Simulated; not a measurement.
**BP (F-43m):P_B, thermodynamic levels from a 54-atom cell**

Charge states of P_B in BP (F-43m), set against the band edges. Model: a cell of 54 host atoms with 1 B taken out and 1 P put in.

Main program and level: unnamed code; place-levels on r2SCAN runs: charge-transition levels and formation energies with image-charge correction and potential alignment at the atomic sites; PAW set soft_1.

## (1) The structure

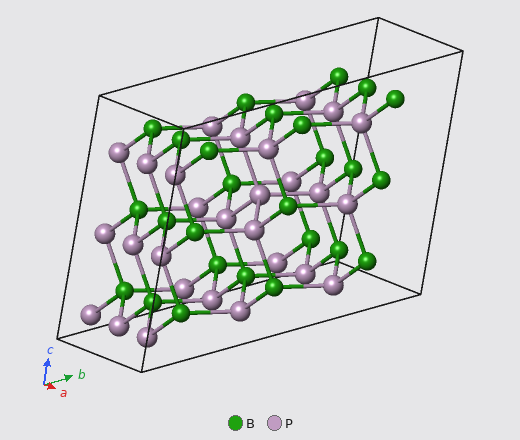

The cell as given, slightly off an axis (boron green, phosphorus pink).

The cell holds 54 atoms: 26 B and 28 P. Cell: a = 9.623 Å, b = 9.623 Å, c = 9.623 Å, α = 60.0°, β = 60.0°, γ = 60.0°. It derives from BP (space group F-43m). Nearest the centre at fractional (0.667, 0.333, 0.667): P47 at 0.00 Å, P22 at 1.96 Å, P40 at 1.96 Å, P24 at 1.96 Å, P28 at 1.96 Å, B41 at 3.21 Å, B35 at 3.21 Å, B29 at 3.21 Å.

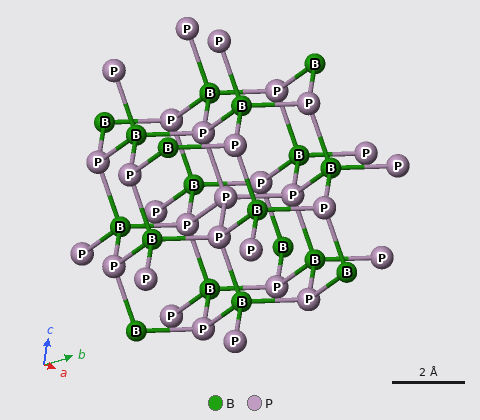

The atoms within 5 Å of the centre.

Coordinates:

```xyz
54
Lattice="0.0000 6.8046 6.8046 6.8046 0.0000 6.8046 6.8046 6.8046 0.0000" Properties=species:S:1:pos:R:3 pbc="T T T"
B     0.0000    0.0000    0.0000
P     3.4023    3.4023    3.4023
B     2.2682    2.2682    0.0000
P     5.6705    5.6705    3.4023
B     4.5364    4.5364    0.0000
P     7.9386    7.9386    3.4023
B     2.2682    0.0000    2.2682
P     5.6705    3.4023    5.6705
B     4.5364    2.2682    2.2682
P     7.9386    5.6705    5.6705
B     6.8046    4.5364    2.2682
P    10.2068    7.9386    5.6705
B     4.5364    0.0000    4.5364
P     7.9386    3.4023    7.9386
B     6.8046    2.2682    4.5364
P    10.2068    5.6705    7.9386
B     9.0727    4.5364    4.5364
P    12.4750    7.9386    7.9386
B     0.0000    2.2682    2.2682
P     3.4023    5.6705    5.6705
B     2.2682    4.5364    2.2682
P     5.6705    7.9386    5.6705
B     4.5364    6.8046    2.2682
P     7.9386   10.2068    5.6705
B     2.2682    2.2682    4.5364
P     5.6705    5.6705    7.9386
B     4.5364    4.5364    4.5364
P     7.9386    7.9386    7.9386
B     6.8046    6.8046    4.5364
P    10.2068   10.2068    7.9386
B     4.5364    2.2682    6.8046
P     7.9386    5.6705   10.2068
B     6.8046    4.5364    6.8046
P    10.2068    7.9386   10.2068
B     9.0727    6.8046    6.8046
P    12.4750   10.2068   10.2068
B     0.0000    4.5364    4.5364
P     3.4023    7.9386    7.9386
B     2.2682    6.8046    4.5364
P     5.6705   10.2068    7.9386
B     4.5364    9.0727    4.5364
P     7.9386   12.4750    7.9386
B     2.2682    4.5364    6.8046
P     5.6705    7.9386   10.2068
B     4.5364    6.8046    6.8046
P     7.9386   10.2068   10.2068
P     6.8046    9.0727    6.8046
P    10.2068   12.4750   10.2068
B     4.5364    4.5364    9.0727
P     7.9386    7.9386   12.4750
B     6.8046    6.8046    9.0727
P    10.2068   10.2068   12.4750
B     9.0727    9.0727    9.0727
P    12.4750   12.4750   12.4750
```

Screening for the image-charge correction: ε∞ = 9.31, ε0 = 9.42, computed on the host (DFPT, PBEsol, on the r2SCAN cell), and a cell off the functional's own equilibrium shifts the ionic part.

The cell's shortest repeat is 9.6 Å.

## (2) Charge states

Levels follow from differences of total energies between charge states, each relaxed by itself.

Each atom starts 0.05 Å or so off its site in a random direction: a symmetric start keeps its symmetry, and would miss off-centre moves and Jahn–Teller distortions. Forces are taken on a 2×2×2 shifted mesh. The cell holds 2 electrons more than the neutral one, with a uniform background that keeps it neutral on the whole.

The sampling was tested on the host first: at the k-points planned (1x1x1 shifted 0.25 0.25 0.25) its energy lies 0.152 eV an atom from the dense-mesh value, so the final energies take a denser sampling.

One state's input; the others differ in charge, spin, start and seed, and in occupations where the table says so.

The input, qm2.relax/input.yaml:

```yaml
crystal:
  lattice:
    - [0.0, 2.26818541, 2.26818541]
    - [2.26818541, 0.0, 2.26818541]
    - [2.26818541, 2.26818541, 0.0]
  atoms:
    - { symbol: B, position: [0.0, 0.0, 0.0] }
    - { symbol: P, position: [0.75, 0.75, 0.75] }
  supercell: [3, 3, 3]
  defects: [{ substitution: { at: 46, symbol: P } }]
total_charge: -2
basis:
  ecutwfc: 500
  xc_grid: 2
hamiltonian:
  xc: r2scan
  pseudopotentials: { kind: paw, paw: { folder: soft_1 } }
kpoints:
  mp_grid: { grid: [2, 2, 2], shift: [0.5, 0.5, 0.5] }
scf:
  occupations: { method: fixed }
  max_iter: 100
output:
  forces: true
  charged_corrections: { epsilon: 9.31, static_epsilon: 9.42 }
relax:
  f_tol: 0.02
  max_steps: 80
  random_displacement: { amplitude: 0.05, seed: 5100 }
checkpoint:
  write: "../qm2.relax.run"
  compress: false
  write_wavefunctions: true
  write_every: 100000
```

Launch:

```console
dft run input.yaml --threads 4 --pin off --max-ram 7536MiB --backend cpu --events-out ev --progress --plain --runs-dir out
```

The run of this state that the levels use, under r2SCAN:

The input, qm2.point/input.yaml:

```yaml
crystal:
  checkpoint: "../qm2.relax.run"
  host: checkpoint
total_charge: -2
basis:
  ecutwfc: 500
  xc_grid: 2
hamiltonian:
  xc: r2scan
  pseudopotentials: { kind: paw, paw: { folder: soft_1 } }
kpoints:
  mp_grid: { grid: [2, 2, 2], shift: [0.5, 0.5, 0.5] }
scf:
  occupations: { method: fixed }
  max_iter: 100
output:
  forces: true
  eigenvalues: true
  charged_corrections:
    epsilon: 9.31
    static_epsilon: 9.42
    defect_position: [0.666667, 0.333333, 0.666667]
  eigenstates: { localisation: true }
  populations: true
checkpoint:
  read: "../qm2.relax.run"
  write: "../qm2.point.run"
  compress: false
  write_wavefunctions: false
  write_every: 100000
```

Relaxations under r2SCAN at a 2×2×2 shifted mesh; times on 4 threads of Arm Neoverse N1, shared host:

| charge | moment (μB) | occupations | outcome | steps | largest displacement against the far atoms (Å) | time |
| --- | --- | --- | --- | --- | --- | --- |
| −2 | 0 | fixed | converged | 8 | 0.31 | 5.7 min |
| −1 | 1 | fixed | converged | 10 | 0.21 | 18 min |
| 0 | 0 | fixed | converged | 6 | 0.23 | 4.4 min |
| +1 | 1 | fixed | converged | 6 | 0.21 | 11 min |
| +2 | 0 | fixed | converged | 5 | 0.19 | 3.6 min |
| −2 | 2 | fixed | converged | 6 | 0.21 | 12 min |
| 0 | 2 | fixed | converged | 10 | 0.23 | 19 min |

Single points under r2SCAN at a 2×2×2 shifted mesh; times on 4 threads of Arm Neoverse N1, shared host:

| charge | moment (μB) | occupations | outcome | time |
| --- | --- | --- | --- | --- |
| −2 | 0 | fixed | converged | 38 s |
| −1 | 1 | fixed | converged | 85 s |
| 0 | 0 | fixed | converged | 43 s |
| +1 | 1 | fixed | converged | 84 s |
| +2 | 0 | fixed | converged | 44 s |
| −2 | 2 | fixed | converged | 99 s |
| 0 | 2 | fixed | converged | 97 s |

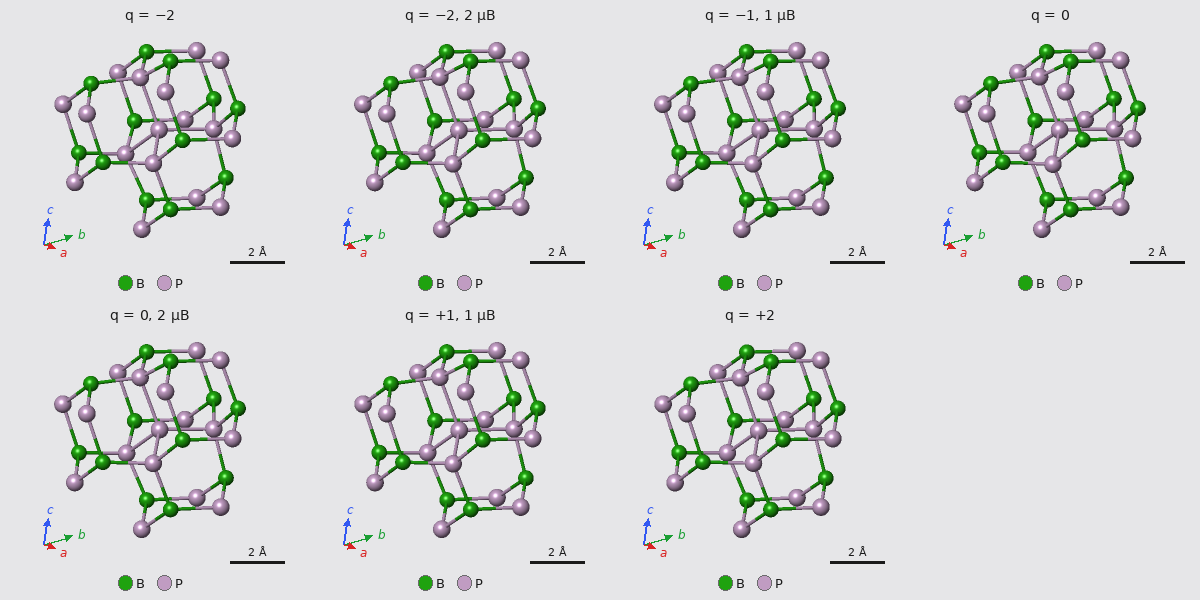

The structures near the centre after relaxation with r2SCAN, by charge.

Distances (Å) from P47 to the nearest atoms after relaxation with r2SCAN:

| charge | moment (μB) | 1. | 2. | 3. | 4. | 5. | 6. |
| --- | --- | --- | --- | --- | --- | --- | --- |
| −2 | 0 | P 2.12 | P 2.12 | P 2.16 | P 2.35 | B 3.16 | B 3.16 |
| −2 | 2 | P 2.16 | P 2.17 | P 2.17 | P 2.20 | B 3.21 | B 3.21 |
| −1 | 1 | P 2.14 | P 2.14 | P 2.17 | P 2.26 | B 3.16 | B 3.16 |
| 0 | 0 | P 2.17 | P 2.17 | P 2.17 | P 2.17 | B 3.18 | B 3.18 |
| 0 | 2 | P 2.13 | P 2.13 | P 2.16 | P 2.25 | B 3.18 | B 3.18 |
| +1 | 1 | P 2.16 | P 2.16 | P 2.16 | P 2.16 | B 3.21 | B 3.21 |
| +2 | 0 | P 2.15 | P 2.15 | P 2.15 | P 2.15 | B 3.23 | B 3.23 |

## (3) Levels against the band edges, r2SCAN

A charged cell interacts with its images and the background, and its potential has another zero than the host's. place-levels removes the first by a point-charge model, screened by the static dielectric constant since the ions have relaxed around the charge, and the second by comparing potentials at atoms far from the defect.

The host is a run of the defect-free crystal in the same cutoffs, grids and k-points, so that basis and sampling errors cancel in part in the differences. The host is run in a cell of 2 atoms on a matching mesh. Its band edges are searched through the zone by a band path, so the gap is smaller than, or equal to, that on the mesh. Chemical potentials are energies per atom of B (alpha-rhombohedral (B12)) and P (black phosphorus), run with the same functional and cutoff.

The input, levels.point.yaml:

```yaml
host:
  run: host.point.run
states: [qm2.point.run, qm1_M1.point.run, q0.point.run, qp1_M1.point.run, qp2.point.run, qm2_M2.point.run, q0_M2.point.run]
geometry_from:
  qm2.point.run: qm2.relax.run
  qm1_M1.point.run: qm1_M1.relax.run
  q0.point.run: q0.relax.run
  qp1_M1.point.run: qp1_M1.relax.run
  qp2.point.run: qp2.relax.run
  qm2_M2.point.run: qm2_M2.relax.run
  q0_M2.point.run: q0_M2.relax.run
  host.point.run: host.relax.run
chemical_potentials:
  B:
    energy: -156.554104
    dataset: <sha256 of the dataset>
  P:
    energy: -759.166194
    dataset: "<sha256 of the dataset>"
epsilon: 9.31
static_epsilon: 9.42
vertical:
  - { from: qm2.point.run, to: qm2.point_neutral.run }
  - { from: qm1_M1.point.run, to: qm1_M1.point_neutral.run }
  - { from: qp1_M1.point.run, to: qp1_M1.point_neutral.run }
  - { from: qp2.point.run, to: qp2.point_neutral.run }
  - { from: qm2_M2.point.run, to: qm2_M2.point_neutral.run }
```

Launch:

```console
dft place-levels levels.point.yaml -- --threads 4 --pin off --max-ram 7536MiB
```

Numbers of over 12 decimals in the logs are rounded to 6 here.

What it wrote:

```text
[... repeated set-up lines and file paths are left out, and long positions are rounded to six places ...]
(+2/+1) 0.613 eV above the valence edge, 0.794 eV under the conduction edge
(+1/0) 1.100 eV above the valence edge, 0.307 eV under the conduction edge
(0/-1) 1.493 eV above the valence edge (+2.044 eV without the band-filling correction), in the conduction band; not on the lower envelope
(-1/-2) 1.453 eV above the valence edge (+2.507 eV without the band-filling correction), in the conduction band; not on the lower envelope
(0/-2) 1.473 eV above the valence edge (+2.275 eV without the band-filling correction), in the conduction band: charges between them are lowest nowhere
formation energy of charge +2: +2.215 eV with the Fermi level at the valence edge
formation energy of charge +1: +2.828 eV with the Fermi level at the valence edge
formation energy of charge 0: +3.928 eV with the Fermi level at the valence edge
formation energy of charge -1: +5.421 eV with the Fermi level at the valence edge
formation energy of charge -2: +6.874 eV with the Fermi level at the valence edge
vertical -2 to 0: no energy, since no alignment is typed
  the change from vertical[0].from (qm2.point.run) to vertical[0].to (qm2.point_neutral.run): by its potential at epsilon 9.31 it stands at 0.619 0.277 0.619, with an rms radius of about 2.9 Å (1.7 1.6 1.7 Å across the planes of the cell's vectors); [...]
vertical -1 to 0: no energy, since no alignment is typed
  the change from vertical[1].from (qm1_M1.point.run) to vertical[1].to (qm1_M1.point_neutral.run): by its potential at epsilon 9.31 it stands at 0.622 0.289 0.611, with an rms radius of about 2.7 Å (1.6 1.6 1.5 Å across the planes of the cell's vectors); [...]
vertical +1 to 0: no energy, since no alignment is typed
  the change from vertical[2].from (qp1_M1.point.run) to vertical[2].to (qp1_M1.point_neutral.run): by its potential at epsilon 9.31 it stands at 0.622 0.290 0.622, with an rms radius of about 3.9 Å (2.2 2.2 2.2 Å across the planes of the cell's vectors); [...]
vertical +2 to 0: no energy, since no alignment is typed
  the change from vertical[3].from (qp2.point.run) to vertical[3].to (qp2.point_neutral.run): by its potential at epsilon 9.31 it stands at 0.623 0.289 0.623, with an rms radius of about 3.7 Å (2.1 2.1 2.1 Å across the planes of the cell's vectors); [...]
vertical -2 to 0: no energy, since no alignment is typed
  the change from vertical[4].from (qm2_M2.point.run) to vertical[4].to (qm2_M2.point_neutral.run): by its potential at epsilon 9.31 it stands at 0.614 0.281 0.614, with an rms radius of about 3.2 Å (1.9 1.9 1.9 Å across the planes of the cell's vectors); [...]
  edges by r2scan, gap 1.407 eV; the host is sampled to repeats of 19.25 Å
  the defect's cells are sampled to repeats of 19.25 Å, like sampling
  charge +2: -25369.4468 eV with its correction of +1.286 eV, at epsilon 9.42, aligned at sites: +0.1279 eV, mean over 19 atomic sites at or beyond 4.81 Å from the defect at [0.6667, 0.3333, 0.6667], with +0.000000 for the charge's moments and without [...]
  charge +1: -25359.6043 eV with its correction of +0.435 eV, at epsilon 9.42, aligned at sites: +0.1775 eV, mean over 19 atomic sites at or beyond 4.81 Å from the defect at [0.6667, 0.3333, 0.6667], with +0.000000 for the charge's moments and without [...]
  charge 0: +0.000 eV for its dipole among its images, +0.000 omitted
  charge -1: -25338.0009 eV with its correction of -0.031 eV, at epsilon 9.42, aligned at sites: +0.2883 eV, mean over 19 atomic sites at or beyond 4.81 Å from the defect at [0.6667, 0.3333, 0.6667], with +0.000000 for the charge's moments and without [...]
  charge -2: -25326.2647 eV with its correction of +0.340 eV, at epsilon 9.42, aligned at sites: +0.3449 eV, mean over 19 atomic sites at or beyond 4.81 Å from the defect at [0.6667, 0.3333, 0.6667], with +0.000000 for the charge's moments and without [...]
  charge 0: states[6] (q0_M2.point.run) stands 0.466 eV higher, with a moment of 2.00 μB against 0.00
  charge -2: states[5] (qm2_M2.point.run) stands 0.099 eV higher, with a moment of 2.00 μB against 0.00
  of states[4] (qp2.point.run): it parts from the run at its places by a charge that spreads by about 2.1 Å along one vector (1.4 Å or more is wide), by its potential at epsilon 9.31, taken for that of held ions (one typed too small widens it), where the cell [...]
  of states[3] (qp1_M1.point.run): it parts from the run at its places by a charge that spreads by about 2.2 Å along one vector (1.4 Å or more is wide), by its potential at epsilon 9.31, taken for that of held ions (one typed too small widens it), where the [...]
  of states[2] (q0.point.run): its alignment with the host at atomic sites is doubtful: the mean over the far sites moves by -0.0820 eV from their farther parts to their nearer, more than 0.05 eV. [...]
  of states[1] (qm1_M1.point.run): it parts from the run at its places by a charge that spreads by about 1.6 Å along one vector (1.4 Å or more is wide), by its potential at epsilon 9.31, taken for that of held ions (one typed too small widens it), where the [...]
  of states[0] (qm2.point.run): it parts from the run at its places by a charge that spreads by about 1.7 Å along one vector (1.4 Å or more is wide), by its potential at epsilon 9.31, taken for that of held ions (one typed too small widens it), where the cell [...]
  of states[6] (q0_M2.point.run): its moments are held at its close (magnetization.spin_locking), by a field of 0.173 eV a Bohr magneton, and its energy and levels are of the state that this holds: a run that lets them go can end lower; band_overlap_at_count; [...]
  of states[5] (qm2_M2.point.run): it parts from the run at its places by a charge that spreads by about 1.9 Å along one vector (1.4 Å or more is wide), by its potential at epsilon 9.31, taken for that of held ions (one typed too small widens it), where the [...]
  of vertical[0].from (qm2.point.run): band_overlap_at_count; of the run under geometry_from: band_overlap_at_count; [...]
  of vertical[1].from (qm1_M1.point.run): band_overlap_at_count; stability_check_not_made; of the run under geometry_from: band_overlap_at_count; [...]
  of vertical[2].from (qp1_M1.point.run): stability_check_not_made; [...]
  of vertical[3].from (qp2.point.run): it parts from the run at its places by a charge that spreads by about 2.1 Å along one vector (1.4 Å or more is wide), by its potential at epsilon 9.31, taken for that of held ions (one typed too small widens it), where [...]
  of vertical[4].from (qm2_M2.point.run): band_overlap_at_count; stability_check_not_made; of the run under geometry_from: band_overlap_at_count; [...]
```

Elapsed: 0.96 s, on 4 threads of Arm Neoverse N1, shared host.

Under r2SCAN the gap is 1.41 eV, (+2/+1) 0.61, (+1/0) 1.10, (0/−1) 1.49 (outside the gap) (with band filling), (−1/−2) 1.45 (outside the gap) (with band filling) eV.

[end of part 1 of 2]

[Logs are printed without paths, hosts, clocks, repeated set-up lines and the standing remarks that a program may print on its own settings, such as how far it seeks lower states.]

[Hosts, paths, dates, database ids (printed as entryN), source tags and the programs' standing remarks are cut or masked in the printed files.]

[Where a table of states has a column of steps, it counts the stored structures, which are thinned; the runs took as many ionic steps or more.]

[A defect's name tells the site on which it was built; relaxed atoms can leave that site.]

[For some hosts the program warned that the k-mesh of the response run may be too coarse for force constants and the static dielectric constant; such warnings are not shown here.]
